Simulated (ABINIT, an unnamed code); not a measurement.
# Converging GW for K3AlH6 (I4/mmm) in ABINIT

What does each rung of G0W0 on K3AlH6 (I4/mmm) cost, and what does it buy?

Program: ABINIT 10.8.3. Level of theory: LDA and many-body steps on it, plane waves. Results are calculated unless marked as measured.

## 1. Set-up

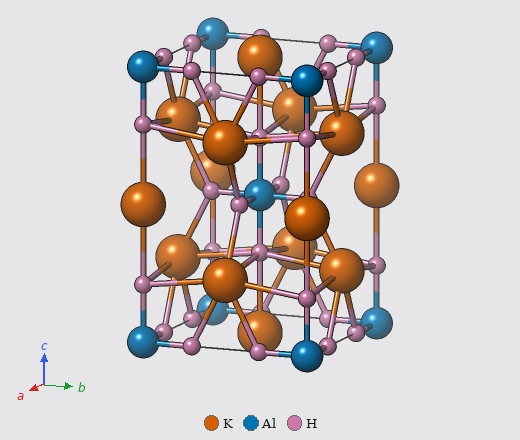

Start, viewed slightly off an axis; potassium orange, aluminium blue, hydrogen pink. This picture shows the conventional cell, with its axes. Some periodic images of atoms are drawn too.

The cell and positions are those that the Materials Project relaxed with its own functionals (PBE, PBE+U or r2SCAN), kept fixed.

## 2. Empty states on the mesh, 2×2×2 mesh, 301 bands

This step: ABINIT 10.8.3; DFT, LDA, plane waves, norm-conserving pseudopotentials.

The sums over transitions need many empty states on a uniform mesh; this step solves for them.

File run.abi:

```
acell 3*1.0 Angstrom
rprim 
  -2.926296000000 2.926296000000 4.621290000000
  2.926296000000 -2.926296000000 4.621290000000
  2.926296000000 2.926296000000 -4.621290000000
ntypat 3
znucl 19 13 1
natom 10
typat 1 1 1 2 3 3 3 3 3 3
xred 
  0.250000000000 0.750000000000 0.500000000000
  0.750000000000 0.250000000000 0.500000000000
  0.500000000000 0.500000000000 0.000000000000
  0.000000000000 0.000000000000 0.000000000000
  0.000000000000 0.704168000000 0.704168000000
  0.704168000000 0.000000000000 0.704168000000
  0.295832000000 0.000000000000 0.295832000000
  0.000000000000 0.295832000000 0.295832000000
  0.209262000000 0.209262000000 0.000000000000
  0.790738000000 0.790738000000 0.000000000000
pp_dirpath "pseudos"
pseudos "K.upf, Al.upf, H.upf"
ecut 32
ngkpt 2 2 2
nshiftk 1
shiftk 0 0 0
kptopt 1
chksymbreak 0
iscf -2
irdden 1
istwfk *1
nband 301
nbdbuf 26
tolwfr 1e-09
nstep 60
prtvol 0
indata_prefix "in"
outdata_prefix "out"
tmpdata_prefix "tmp"
```

On the command line:

```
$ OMP_NUM_THREADS=1 mpirun -n 4 abinit run.abi > log
```

Numbers of over 12 decimals in the logs are rounded to 6 here.

Log:

```text
.Version 10.8.3 of ABINIT. v10.8.2 released Aug 2026.

 Symmetries : space group I4/m m m (#139); Bravais tI (body-center tetrag.)
[... echo of the input left out ...]
== DATASET  1 ==================================================================
-   mpi_nproc: 4, omp_nthreads: 1 (-1 if OMP is not activated)

--- !DatasetInfo
iteration_state: {dtset: 1, }
dimensions: {natom: 10, nkpt: 4, mband: 301, nsppol: 1, nspinor: 1, nspden: 1, mpw: 9282, }
cutoff_energies: {ecut:  32.0, pawecutdg:  -1.0, }
[...]
2.71555    2.71555    2.72183    2.72183    2.73129    2.76183    2.76183    2.77339
   2.77896    2.78770    2.79971    2.83746    2.85547    2.87791    2.89169    2.91232
   2.94054    2.94870    2.95723    2.96576    2.97316
 prteigrs : prtvol=0 or 1, do not print more k-points.

== END DATASET(S) ==============================================================
================================================================================

 -outvars: echo values of variables after computation  --------
            nband         301
             nkpt           4
          spgroup         139
 [... the other variables as echoed above ...]

 Calculation completed.
```

Elapsed: 3 min, on 4 MPI ranks of Intel Xeon Platinum 8488C (Sapphire Rapids), shared host; peak memory 0.6 GiB.

This step gave:

* gap: 1.333 eV
* k of the valence top: 0.5, 0.5, 0
* k of the conduction bottom: 0, 0, 0
* least direct gap: 1.675 eV
* k points computed: 4
* lowest point of the top converged band, above the valence top: 70.5662 eV

On this mesh the gap is 1.333 eV.

The density comes from a self-consistent run that is not shown.

## 3. Screening, 2×2×2 mesh, 50 bands, screening to 62.6 eV

The RPA dielectric matrix is built and inverted for each q.

This step: RPA screening on LDA, plane waves, norm-conserving pseudopotentials.

Edit run.abi of step 2 so:

```diff
@@ -28,10 +28,11 @@
 chksymbreak 0
-iscf -2
-irdden 1
 istwfk *1
-nband 301
-nbdbuf 26
-tolwfr 1e-09
-nstep 60
-prtvol 0
+occopt 1
+irdwfk 1
+optdriver 3
+nband 50
+ecuteps 2.3
+inclvkb 2
+awtr 1
+symchi 1
 indata_prefix "in"
```

Log:

```text
.Version 10.8.3 of ABINIT. v10.8.2 released Aug 2026.

 Symmetries : space group I4/m m m (#139); Bravais tI (body-center tetrag.)
[... echo of the input left out ...]
== DATASET  1 ==================================================================
-   mpi_nproc: 4, omp_nthreads: 1 (-1 if OMP is not activated)

--- !DatasetInfo
iteration_state: {dtset: 1, }
dimensions: {natom: 10, nkpt: 4, mband: 50, nsppol: 1, nspinor: 1, nspden: 1, mpw: 9282, }
cutoff_energies: {ecut:  32.0, pawecutdg:  -1.0, }
electrons: {nelect:   3.60000000E+01, charge:   0.00000000E+00, occopt:   1.00000000E+00, tsmear:   1.00000000E-02, }

 SCREENING: Calculation of the susceptibility and dielectric matrices

 Based on a program developped by R.W. Godby, V. Olevano, G. Onida, and L. Reining.
 Incorporated in ABINIT by V. Olevano, G.-M. Rignanese, and M. Torrent.
.Using double precision arithmetic ; gwpc =  8

[... cell and pseudopotentials left out ...]
--------------------------------------------------------------------------------

 ==== K-mesh for the wavefunctions ====
 Number of points in the irreducible wedge :     4
[... list of points left out ...]
 Together with 16 symmetry operations and time-reversal symmetry
 yields     8 points in the full Brillouin Zone.

 ==== Q-mesh for the screening function ====
 Number of points in the irreducible wedge :     4
[... list of points left out ...]
 Together with 16 symmetry operations and time-reversal symmetry
 yields     8 points in the full Brillouin Zone.

 setmesh: FFT mesh size selected  =    45x   45x   45
          total number of points  =        91125

 vcoul_init : cutoff-mode = AUXILIARY_FUNCTION
 q-points for optical limit:   1
     1)      0.000010    0.000020    0.000030

- screening: taking advantage of time-reversal symmetry
- Maximum band index for partially occupied states nbvw = 18
- Remaining bands to be divided among processors   nbcw = 32
- Number of bands treated by each node ~8

 Number of electrons calculated from density =   36.0000; Expected =   36.0000
 average of density, n =  0.033701
 r_s =    1.9205
 omega_plasma =   17.7084 [eV]

 calculating chi0 at frequencies [eV] :
  1    0.000000E+00    0.000000E+00
  2    0.000000E+00    1.770837E+01

--------------------------------------------------------------------------------
  q-point number  1        q = ( 0.000000, 0.000000, 0.000000) [r.l.u.]
--------------------------------------------------------------------------------
[... chi0 elements left out ...]
 For q-point:  0.000010 0.000020 0.000030
  dielectric constant =   3.2344
  dielectric constant without local fields =   3.7456

  Average fulfillment of the sum rule on Im[epsilon] for q-point    1 :     39.22  [%]
[... wings left out ...]
  q-point number  2        q = ( 0.500000, 0.000000, 0.000000) [r.l.u.]
--------------------------------------------------------------------------------
[... chi0 elements left out ...]
  Average fulfillment of the sum rule on Im[epsilon] for q-point    2 :     50.19  [%]

 [... 2 further q-points ...]
```

Elapsed: 12 s, on 4 MPI ranks; peak memory 1.2 GiB; 46 s of CPU time.

This step gave:

| Property | Result |
| --- | --- |
| ε∞ with local fields, on this mesh, along the program's q direction | 3.234 |
| the same without local fields | 3.746 |
| plasma frequency | 17.71 eV |
| plane waves in the screening matrix | 169 |

Local fields lower ε∞ by 14 %. On a Γ-centred mesh this coarse the value itself is usually too large, while a short band sum pulls it down.

## 4. 50 bands, 62.6 eV

The self-energy is evaluated for the states that the input lists, and the levels follow from it, in one-shot runs by the linearised quasiparticle equation.

This step: G0W0 on LDA, plane waves, norm-conserving pseudopotentials.

Edit run.abi of step 3 so:

```diff
@@ -31,8 +31,17 @@
 irdwfk 1
-optdriver 3
+optdriver 4
 nband 50
+gwcalctyp 0
+ecutsigx 32
+symsigma 1
+nkptgw 2
+kptgw 
+  0.5000000000 0.5000000000 0.0000000000
+  0.0000000000 0.0000000000 0.0000000000
+bdgw 
+  17 20
+  17 20
 ecuteps 2.3
-inclvkb 2
-awtr 1
-symchi 1
+irdscr 1
+ppmodel 1
 indata_prefix "in"
```

Log:

```text
.Version 10.8.3 of ABINIT. v10.8.2 released Aug 2026.

 Symmetries : space group I4/m m m (#139); Bravais tI (body-center tetrag.)
[... echo of the input left out ...]
== DATASET  1 ==================================================================
-   mpi_nproc: 4, omp_nthreads: 1 (-1 if OMP is not activated)

--- !DatasetInfo
iteration_state: {dtset: 1, }
dimensions: {natom: 10, nkpt: 4, mband: 50, nsppol: 1, nspinor: 1, nspden: 1, mpw: 9282, }
cutoff_energies: {ecut:  32.0, pawecutdg:  -1.0, }
electrons: {nelect:   3.60000000E+01, charge:   0.00000000E+00, occopt:   1.00000000E+00, tsmear:   1.00000000E-02, }

 SIGMA: Calculation of the GW corrections

 Based on a program developped by R.W. Godby, V. Olevano, G. Onida, and L. Reining.
 Incorporated in ABINIT by V. Olevano, G.-M. Rignanese, and M. Torrent.
.Using double precision arithmetic ; gwpc =  8

[... cell and pseudopotentials left out ...]
--------------------------------------------------------------------------------

 ==== K-mesh for the wavefunctions ====
 Number of points in the irreducible wedge :     4
[... list of points left out ...]
 Together with 16 symmetry operations and time-reversal symmetry
 yields     8 points in the full Brillouin Zone.

 ==== Q-mesh for screening function ====
 Number of points in the irreducible wedge :     4
[... list of points left out ...]
 Together with 16 symmetry operations and time-reversal symmetry
 yields     8 points in the full Brillouin Zone.

 vcoul_init : cutoff-mode = AUXILIARY_FUNCTION
 q-points for optical limit:   1
     1)      0.000010    0.000020    0.000030
 setmesh: FFT mesh size selected  =   120x  120x  120
          total number of points  =      1728000

 Number of electrons calculated from density =   36.0000; Expected =   36.0000
 average of density, n =  0.033701
 r_s =    1.9205
 omega_plasma =   17.7084 [eV]

 === KS Band Gaps ===
  >>>> For spin  1
   Minimum direct gap =   1.6748 [eV], located at k-point      :   0.5000  0.5000  0.0000
   Fundamental gap    =   1.3325 [eV], Top of valence bands at :   0.5000  0.5000  0.0000
                                       Bottom of conduction at :   0.0000  0.0000  0.0000
 SIGMA fundamental parameters:
 PLASMON POLE MODEL  1
 number of plane-waves for SigmaX                 9207
 number of plane-waves for SigmaC and W            169
 number of plane-waves for wavefunctions          9207
 number of bands                                    50
 number of independent spin polarizations            1
 number of spinorial components                      1
 number of k-points in IBZ                           4
 number of q-points in IBZ                           4
 number of symmetry operations                      16
 number of k-points in BZ                            8
 number of q-points in BZ                            8
 number of frequencies for dSigma/dE                 9
 frequency step for dSigma/dE [eV]                0.25
 number of omega for Sigma on real axis              0
 max omega for Sigma on real axis  [eV]           0.00
 zcut for avoiding poles [eV]                     0.10

 EPSILON^-1 parameters (SCR file):
 dimension of the eps^-1 matrix on file            169
 dimension of the eps^-1 matrix used               169
 number of plane-waves for wavefunctions          9207
 number of bands                                    50
 number of q-points in IBZ                           4
 number of frequencies                               2
 number of real frequencies                          1
 number of imag frequencies                          1

 matrix elements of self-energy operator (all in [eV])

 Perturbative Calculation

--- !SelfEnergy_ee
iteration_state: {dtset: 1, }
kpoint     : [   0.500,    0.500,    0.000, ]
spin       : 1
KS_gap     :    1.675
QP_gap     :    3.649
Delta_QP_KS:    1.974
data: !SigmaeeData |
     Band     E0 <VxcDFT>   SigX SigC(E0)      Z dSigC/dE  Sig(E)    E-E0       E
       17   1.173 -10.272 -12.815   2.197   0.807  -0.239 -10.551  -0.279   0.894
       18   2.659 -11.422 -13.976   2.385   0.803  -0.245 -11.558  -0.136   2.523
       19   4.334  -7.708  -3.158  -2.389   0.850  -0.176  -5.870   1.838   6.172
       20   4.690  -8.116  -3.788  -2.231   0.847  -0.181  -6.341   1.775   6.465

--- !SelfEnergy_ee
iteration_state: {dtset: 1, }
kpoint     : [   0.000,    0.000,    0.000, ]
spin       : 1
KS_gap     :    2.919
QP_gap     :    5.001
Delta_QP_KS:    2.082
data: !SigmaeeData |
     Band     E0 <VxcDFT>   SigX SigC(E0)      Z dSigC/dE  Sig(E)    E-E0       E
       17   0.644 -10.140 -12.908   2.373   0.808  -0.237 -10.460  -0.320   0.324
       18   1.072 -10.951 -13.994   2.603   0.772  -0.296 -11.291  -0.339   0.733
       19   3.991  -8.167  -3.850  -2.250   0.843  -0.186  -6.424   1.742   5.734
       20   5.572  -8.175  -3.251  -2.372   0.852  -0.173  -6.000   2.175   7.747

== END DATASET(S) ==============================================================
================================================================================

 -outvars: echo values of variables after computation  --------
           etotal      0.0000000000E+00
            nband          50
             nkpt           4
          spgroup         139
 [... the other variables as echoed above ...]

 Calculation completed.
```

Elapsed: 16 s, on 4 MPI ranks; peak memory 4.3 GiB.

Numbers from this step:

```
G0W0 gap on the points computed              : 3.211 eV
starting gap on the mesh                     : 1.333 eV
k of the valence top                         : 0.5, 0.5, 0
k of the conduction bottom                   : 0, 0, 0
Z at the valence top                         : 0.803
Z at the conduction bottom                   : 0.843
least direct G0W0 gap on the computed points : 3.649 eV
```

The gap on the mesh goes from 1.33 eV to 3.21 eV, a correction of +1.88 eV.

## 5. Screening, 2×2×2 mesh, 122 bands, screening to 114.3 eV

This step: RPA screening on LDA, plane waves, norm-conserving pseudopotentials.

Edit run.abi of step 4 so:

```diff
@@ -31,17 +31,8 @@
 irdwfk 1
-optdriver 4
-nband 50
-gwcalctyp 0
-ecutsigx 32
-symsigma 1
-nkptgw 2
-kptgw 
-  0.5000000000 0.5000000000 0.0000000000
-  0.0000000000 0.0000000000 0.0000000000
-bdgw 
-  17 20
-  17 20
-ecuteps 2.3
-irdscr 1
-ppmodel 1
+optdriver 3
+nband 122
+ecuteps 4.2
+inclvkb 2
+awtr 1
+symchi 1
 indata_prefix "in"
```

Log:

```text
.Version 10.8.3 of ABINIT. v10.8.2 released Aug 2026.

 Symmetries : space group I4/m m m (#139); Bravais tI (body-center tetrag.)
[... echo of the input left out ...]
== DATASET  1 ==================================================================
-   mpi_nproc: 4, omp_nthreads: 1 (-1 if OMP is not activated)

--- !DatasetInfo
iteration_state: {dtset: 1, }
dimensions: {natom: 10, nkpt: 4, mband: 122, nsppol: 1, nspinor: 1, nspden: 1, mpw: 9282, }
cutoff_energies: {ecut:  32.0, pawecutdg:  -1.0, }
electrons: {nelect:   3.60000000E+01, charge:   0.00000000E+00, occopt:   1.00000000E+00, tsmear:   1.00000000E-02, }

 SCREENING: Calculation of the susceptibility and dielectric matrices

 Based on a program developped by R.W. Godby, V. Olevano, G. Onida, and L. Reining.
 Incorporated in ABINIT by V. Olevano, G.-M. Rignanese, and M. Torrent.
.Using double precision arithmetic ; gwpc =  8

[... cell and pseudopotentials left out ...]
--------------------------------------------------------------------------------

 ==== K-mesh for the wavefunctions ====
 Number of points in the irreducible wedge :     4
[... list of points left out ...]
 Together with 16 symmetry operations and time-reversal symmetry
 yields     8 points in the full Brillouin Zone.

 ==== Q-mesh for the screening function ====
 Number of points in the irreducible wedge :     4
[... list of points left out ...]
 Together with 16 symmetry operations and time-reversal symmetry
 yields     8 points in the full Brillouin Zone.

 setmesh: FFT mesh size selected  =    72x   72x   72
          total number of points  =       373248

 vcoul_init : cutoff-mode = AUXILIARY_FUNCTION
 q-points for optical limit:   1
     1)      0.000010    0.000020    0.000030

- screening: taking advantage of time-reversal symmetry
- Maximum band index for partially occupied states nbvw = 18
- Remaining bands to be divided among processors   nbcw = 104
- Number of bands treated by each node ~26

 Number of electrons calculated from density =   36.0000; Expected =   36.0000
 average of density, n =  0.033701
 r_s =    1.9205
 omega_plasma =   17.7084 [eV]

 calculating chi0 at frequencies [eV] :
  1    0.000000E+00    0.000000E+00
  2    0.000000E+00    1.770837E+01

--------------------------------------------------------------------------------
  q-point number  1        q = ( 0.000000, 0.000000, 0.000000) [r.l.u.]
--------------------------------------------------------------------------------
[... chi0 elements left out ...]
 For q-point:  0.000010 0.000020 0.000030
  dielectric constant =   3.2526
  dielectric constant without local fields =   3.7775

  Average fulfillment of the sum rule on Im[epsilon] for q-point    1 :     62.69  [%]
[... wings left out ...]
  q-point number  2        q = ( 0.500000, 0.000000, 0.000000) [r.l.u.]
--------------------------------------------------------------------------------
[... chi0 elements left out ...]
  Average fulfillment of the sum rule on Im[epsilon] for q-point    2 :     68.05  [%]

 [... 2 further q-points ...]
```

It took 1.7 min on 4 MPI ranks; peak memory 4.9 GiB; 6.9 min of CPU time.

This step gave:

- ε∞ with local fields, on this mesh, along the program's q direction: 3.253
- the same without local fields: 3.777
- plasma frequency: 17.71 eV
- plane waves in the screening matrix: 445

(Continued in part 2 of 2.)

[Paths, hosts, dates, memory and timing lines, banners, echoed tables and standing remarks are left out of the program output.]

[Logs are printed without paths, hosts, clocks, repeated set-up lines and the standing remarks that a program may print on its own settings, such as how far it seeks lower states.]

[Runs of the session that timed out or met a known fault of the program may be left out.]

[Hosts, paths, dates, database ids (printed as entryN), source tags and the programs' standing remarks are cut or masked in the printed files.]

[G0W0 gaps are taken among the corrected bands and points alone; a level outside them can change the order at an edge.]

[Where the unnamed code stands beside ABINIT at settings called matched, ABINIT's density can come from a denser mesh and the files from another edition; pairs whose starting gaps differed by over 0.03 eV were left out, so agreement reads better than it is.]
